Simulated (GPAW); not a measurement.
# BN (Qingsongite): what the settings do to the optical spectrum

Settings are changed, step by step, from a base run on BN (Qingsongite).

Method: DFT, PBE, plane-wave PAW (GPAW data sets), scalar-relativistic, RPA, optical limit, in GPAW 26.7.0.

### Step 1. Starting point

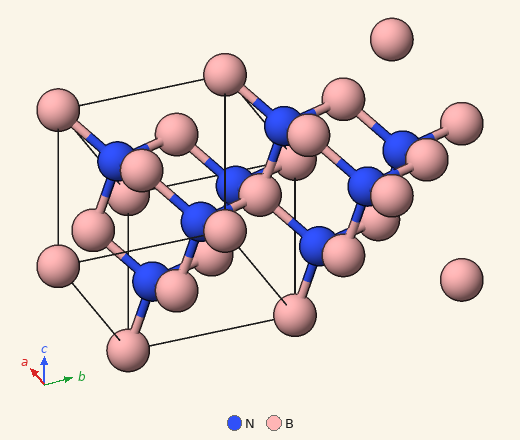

Start, viewed from a free direction; nitrogen blue, boron pink. 1×2×1 cells are drawn. This picture shows the conventional cell, with its axes. Bonds to atoms that aren't drawn are left out. Some periodic images of atoms are drawn too.

As a file:

```xyz
2
Lattice="0.0000 1.8075 1.8075 1.8075 0.0000 1.8075 1.8075 1.8075 0.0000" Properties=species:S:1:pos:R:3 pbc="T T T"
N     2.7113    2.7113    2.7113
B     0.0000    0.0000    0.0000
```

### Step 2. Bands for the response

The response needs many more empty bands than the density does.

This step: DFT, PBE, plane-wave PAW (GPAW data sets), scalar-relativistic, bands at fixed density (GPAW 26.7.0).

Contents of nscf.py:

```python
from ase.dft.bandgap import bandgap
from gpaw import GPAW, FermiDirac

calc = GPAW('gs.gpw').fixed_density(kpts={'size': (19, 19, 19), 'gamma': True}, nbands=20, convergence={'bands': 14},
                                    occupations=FermiDirac(0.001), txt='nscf.txt')
print('gap (eV)', bandgap(calc, output=None)[0])
print('direct gap (eV)', bandgap(calc, direct=True, output=None)[0])
print('top band over the Fermi level (eV)', min(calc.get_eigenvalues(kpt=k)[13] for k in range(len(calc.get_ibz_k_points()))) - calc.get_fermi_level())
calc.write('full.gpw', mode='all')
```

Launch:

```sh
$ OMP_NUM_THREADS=1 python nscf.py
```

Numbers of over 12 decimals in the logs are rounded to 6 here.

The program printed:

```text
Diagonalizing LCAO Hamiltonian
Converting LCAO to pw mode
convergence criteria:
- Maximum integral of absolute [eigenst]ate change: 4e-08 eV^2 / valence electron
maximum number of iterations: 150

SCF iterations
|iter     |      energy | eigst |  dens |
|iter:   1||             | +2.94 |       |
|iter:   2||             | +1.25 |       |
|iter:   3||             | -1.08 |       |
|iter:   4||             | -2.87 |       |
|iter:   5||             | -5.01 |       |
|iter:   6||             | -6.64 |       |
|iter:   7||             | -7.89c|       |
SCF steps: 7
  __  _  _
 | _ |_)|_||  |
 |__||  | ||/\| - 26.7.0

Versions:
  Python: 3.12.14
  ASE:    3.29.0
  Numpy:  2.5.5
  Scipy:  1.18.1
  Libxc:  7.0.0

Input parameters:
  mode=PW(ecut=550.0),
  convergence={'bands': 14},
  gpts=array([14, 14, 14]),
  kpts=MonkhorstPack(size=(19, 19, 19), gamma=True),
  maxiter=150,
  nbands=20,
  occupations=Occupations(name='fermi-dirac', width=0.001, fixmagmom=False),
  parallel={},
  xc=XC(name='PBE')

--- standard output ---
gap (eV) 4.450335
direct gap (eV) 8.799241
top band over the Fermi level (eV) 26.141739
```

Wall time 22 s (1 thread of Arm Neoverse V1, shared host); peak memory 0.17 GiB.

Read-outs, printed or worked out from the files:

- gap on the k-mesh: 4.450 eV
- direct gap on the mesh: 8.799 eV

### Step 3. Dielectric function, RPA

Transitions between filled and empty bands, summed over the zone, give the optical response, so mesh, band count and broadening shape it.

The induced potential is part of this response.

This step: DFT, PBE, plane-wave PAW (GPAW data sets), scalar-relativistic, RPA, optical limit (GPAW 26.7.0).

Contents of df.py:

```python
from gpaw.response.df import DielectricFunction

df = DielectricFunction('full.gpw', frequencies={'type': 'nonlinear', 'domega0': 0.03, 'omega2': 8},
                        ecut=70,
                        eta=0.12,
                        nbands=14,
                        txt='df.txt')
for direction in ['x']:
    df.get_dielectric_function(xc='RPA', direction=direction, filename=f'df_{direction}.csv')
```

Launch:

```sh
$ OMP_NUM_THREADS=1 python df.py
```

The program printed:

```text
Using integrator: PointIntegrator
NonLinearFrequencyDescriptor(from 0.000 to 64.253 eV, 496 points)
Nonperiodic BCs:  [False False False]
Using integrator: PointIntegrator
NonLinearFrequencyDescriptor(from 0.000 to 64.253 eV, 496 points)
Nonperiodic BCs:  [False False False]

Calculating chi0 body with:
    Ground state adapter containing:
    Number of spins: 1
    Number of kpoints: 6859
    Number of irreducible kpoints: 220
    Number of completely occupied states: 4
    Number of partially occupied states: 4

    Linear response parametrization:
    q_c: [0.0, 0.0, 0.0]
[...]
Calculating chi0 optical extensions with:
    Ground state adapter containing:
    Number of spins: 1
    Number of kpoints: 6859
    Number of irreducible kpoints: 220
    Number of completely occupied states: 4
    Number of partially occupied states: 4

    Linear response parametrization:
    Number of frequency points: 496
    Planewave cutoff: 70.0
    Number of bands: 14
    Number of planewaves: 15
    Broadening (eta): 0.12
Integrating chi0 head and wings.

Symmetries of q_c:
    Direct symmetries (Uq -> q): 24
    Indirect symmetries (TUq -> q): 24
In total 48 allowed symmetries.

220 groups of equivalent kpoints. 96.792535% reduction.

Integral kind: spectral function wings
```

The job ended after 4.2 s (1 thread; peak memory 0.2 GiB).

Numbers from this step:

| Quantity | Value |
| --- | --- |
| electronic dielectric constant ε∞, mean over x, y and z (by symmetry where fewer were run) | 4.517 |
| main peak of Im epsilon, first axis | 12.17 eV |

The Im ε, E ∥ x has structure finer than the step of the table below, so its rows give means over 1 eV, whole bins alone (the curve runs from 0 to 14.0 eV). Peaks (eV: height): 12.2: 14.6.

Values under the direct gap are tails of Lorentzian lines. Im ε, E ∥ x against photon energy; means over each step:

```
photon energy (eV)  Im ε, E ∥ x
                 1      0.00547
                 2       0.0114
                 3       0.0186
                 4       0.0279
                 5       0.0414
                 6       0.0631
                 7        0.105
                 8        0.228
                 9         1.95
                10         6.53
                11         9.26
                12         13.4
                13         8.37
```

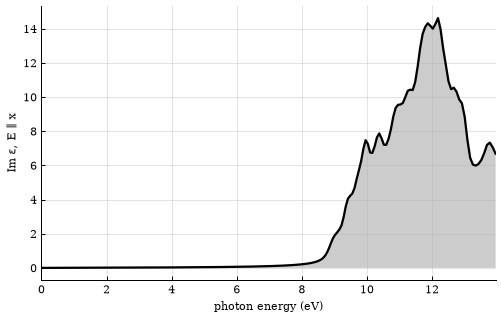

Im ε, E ∥ x, plotted against photon energy.

### Step 4. ALDA kernel with scissors of 2 eV

The adiabatic LDA kernel adds short-range exchange and correlation to the response; in crystals it binds no excitons.

This step: DFT, PBE, plane-wave PAW (GPAW data sets), scalar-relativistic, linear-response TDDFT with the ALDA kernel, optical limit (GPAW 26.7.0).

df.py, as its differences from that of step 3:

```diff
@@ -6,4 +6,5 @@
                         nbands=14,
+                        eshift=2,
                         txt='df.txt')
 for direction in ['x']:
-    df.get_dielectric_function(xc='RPA', direction=direction, filename=f'df_{direction}.csv')
+    df.get_dielectric_function(xc='ALDA', direction=direction, filename=f'df_{direction}.csv')
```

Launch:

```sh
$ OMP_NUM_THREADS=1 python df.py
```

The program printed:

```text
Using integrator: PointIntegrator
NonLinearFrequencyDescriptor(from 0.000 to 64.253 eV, 496 points)
Nonperiodic BCs:  [False False False]
Using integrator: PointIntegrator
NonLinearFrequencyDescriptor(from 0.000 to 64.253 eV, 496 points)
Nonperiodic BCs:  [False False False]

Calculating chi0 body with:
    Ground state adapter containing:
    Number of spins: 1
    Number of kpoints: 6859
    Number of irreducible kpoints: 220
    Number of completely occupied states: 4
    Number of partially occupied states: 4

    Linear response parametrization:
    q_c: [0.0, 0.0, 0.0]
[...]
Calculating chi0 optical extensions with:
    Ground state adapter containing:
    Number of spins: 1
    Number of kpoints: 6859
    Number of irreducible kpoints: 220
    Number of completely occupied states: 4
    Number of partially occupied states: 4

    Linear response parametrization:
    Number of frequency points: 496
    Planewave cutoff: 70.0
    Number of bands: 14
    Number of planewaves: 15
    Broadening (eta): 0.12
Integrating chi0 head and wings.

Symmetries of q_c:
    Direct symmetries (Uq -> q): 24
    Indirect symmetries (TUq -> q): 24
In total 48 allowed symmetries.

220 groups of equivalent kpoints. 96.792535% reduction.

Integral kind: spectral function wings
```

The job ended after 4.6 s (1 thread; peak memory 0.24 GiB).

Numbers from this step:

```
electronic dielectric constant ε∞, mean over x, y and z (by symmetry where fewer were run) : 4.100
```

The runs together. Im ε against photon energy; read off at these points:

```
photon energy (eV)  base run  ALDA kernel with scissors of 2 eV
              0.00         0                                  0
              0.50   0.00269                            0.00173
              1.00   0.00545                            0.00348
              1.50   0.00833                            0.00529
              2.00    0.0114                            0.00719
              2.50    0.0148                            0.00921
              3.00    0.0185                             0.0114
              3.50    0.0228                             0.0138
              4.00    0.0278                             0.0165
              4.50    0.0337                             0.0195
              5.00    0.0411                             0.0229
              5.50    0.0503                             0.0270
              6.00    0.0623                             0.0318
              6.50    0.0788                             0.0377
              7.00     0.103                             0.0450
              7.50     0.140                             0.0543
              8.00     0.210                             0.0665
              8.50     0.404                             0.0833
              9.00      1.87                              0.108
              9.50      4.25                              0.147
             10.00      7.34                              0.219
             10.50      7.31                              0.421
             11.00      9.56                               1.93
             11.50      11.1                               4.45
             12.00      14.1                               7.61
             12.18      14.6                               7.06
             12.50      11.0                               7.49
             13.00      8.86                               9.79
             13.50      6.28                               11.5
             13.77      7.32                               14.4
```

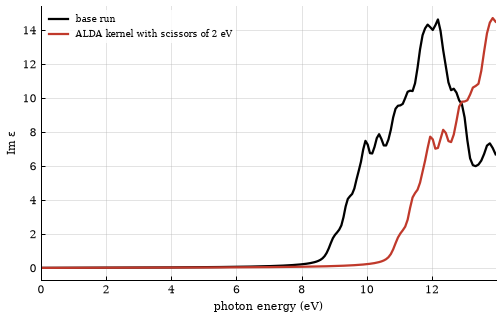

Im ε, plotted against photon energy.

ε∞ goes from 4.52 to 4.10, at about the same cost with the bands' step included (this step alone took 4.6 s, against 4.2 s). Kernel and scissors change together here, so their effects are mixed.

### Step 5. Results

```yaml
electronic_dielectric_constant_eps_infinity_mean_over_x_y_and_z_by_symmetry_where_fewer_were_run_rpa: 4.52
main_peak_of_im_epsilon_first_axis: 12.2 eV
```

What this shows: ε∞ moves in “ALDA kernel with scissors of 2 eV” (-9 %). On the mesh the gap is 4.45 eV and the least direct gap 8.80 eV, so on this mesh the band edges lie at different points. In the base spectrum excitons and phonon-assisted transitions are missing; PBE gaps are as a rule too small, which pulls the onset down and ε∞ up. The sum runs over mesh points, so small or evenly spaced maxima can still be ripples of the mesh.

[Machine, clock and banner lines and Python warnings are left out of the logs.]

[Logs are printed without paths, hosts, clocks, repeated set-up lines and the standing remarks that a program may print on its own settings, such as how far it seeks lower states.]

[Hosts, paths, dates, database ids (printed as entryN), source tags and the programs' standing remarks are cut or masked in the printed files.]
